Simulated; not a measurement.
# Si3N4: the cost of one run

Computed with an electronic-structure code (DFT PBEsol, scalar-relativistic, plane waves, PAW, unless a step's input says otherwise).

## Step 1: The starting structure

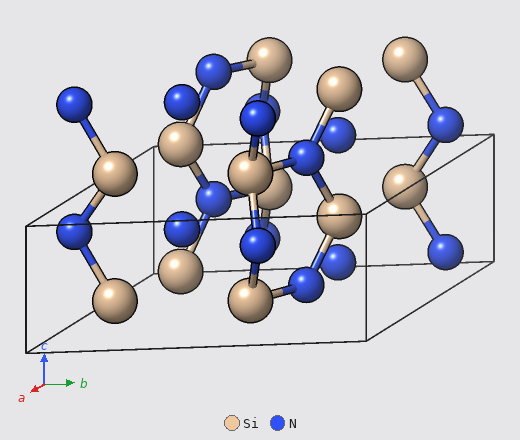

The starting structure, seen slightly off an axis (silicon light orange, nitrogen blue). 1×1×2 cells are drawn. Atoms on the faces are drawn again on the opposite ones.

As a file:

```xyz
14
Lattice="7.5950 0.0000 0.0000 -3.7975 6.5775 0.0000 0.0000 0.0000 2.9023" Properties=species:S:1:pos:R:3 pbc="T T T"
Si    5.1760    1.1471    0.7256
Si    1.5946    5.0561    2.1767
Si    4.0136    3.9090    0.7256
Si   -1.3785    5.4304    2.1767
Si    2.2029    1.5214    0.7256
Si   -0.2161    2.6685    2.1767
N    -1.0257    2.1673    0.7691
N     5.2052    0.1954    2.2203
N     2.4334    4.6055    0.7691
N     4.8232    4.4102    2.2203
N    -1.4077    6.3821    0.7691
N     1.3641    1.9719    2.2203
N     0.0000    4.3850    0.6803
N     3.7975    2.1925    2.1314
```

The structure comes from the Crystallography Open Database.

(A quick probe on a coarse mesh, which set the mesh and smearing, is not shown.)

## Step 3: A loose first relaxation

Input file input.yaml:

```yaml
crystal:
  lattice:
    - [7.595, 0.0, 0.0]
    - [-3.7975, 6.5774629417, 0.0]
    - [0.0, 0.0, 2.9023]
  atoms:
    - { symbol: Si, position: [0.7687, 0.1744, 0.25] }
    - { symbol: Si, position: [0.5943, 0.7687, 0.75] }
    - { symbol: Si, position: [0.8256, 0.5943, 0.25] }
    - { symbol: Si, position: [0.2313, 0.8256, 0.75] }
    - { symbol: Si, position: [0.4057, 0.2313, 0.25] }
    - { symbol: Si, position: [0.1744, 0.4057, 0.75] }
    - { symbol: "N", position: [0.0297, 0.3295, 0.265] }
    - { symbol: "N", position: [0.7002, 0.0297, 0.765] }
    - { symbol: "N", position: [0.6705, 0.7002, 0.265] }
    - { symbol: "N", position: [0.9703, 0.6705, 0.765] }
    - { symbol: "N", position: [0.2998, 0.9703, 0.265] }
    - { symbol: "N", position: [0.3295, 0.2998, 0.765] }
    - { symbol: "N", position: [0.3333333333, 0.6666666667, 0.2344] }
    - { symbol: "N", position: [0.6666666667, 0.3333333333, 0.7344] }
basis:
  ecutwfc: 420
kpoints:
  mp_grid: { grid: [3, 3, 8] }
hamiltonian:
  xc: pbesol
scf:
  occupations: { method: gaussian, width: 0.1 }
output:
  forces: true
  stress: true
  eigenvalues: true
relax:
  adjacent_minimum: "off"
  f_tol: 0.05
  max_steps: 80
  cell: { stress_tol: 0.5 }
```

On the command line:

```sh
dft run input.yaml --threads 4 --pin off --max-ram 12288MiB --backend cpu --events-out ev --progress --plain --runs-dir out
```

**Question.** How long does this run take on 4 threads of Arm Neoverse V1, shared host, and how much memory does it need?

About 52 s, with a peak of 0.48 GiB.
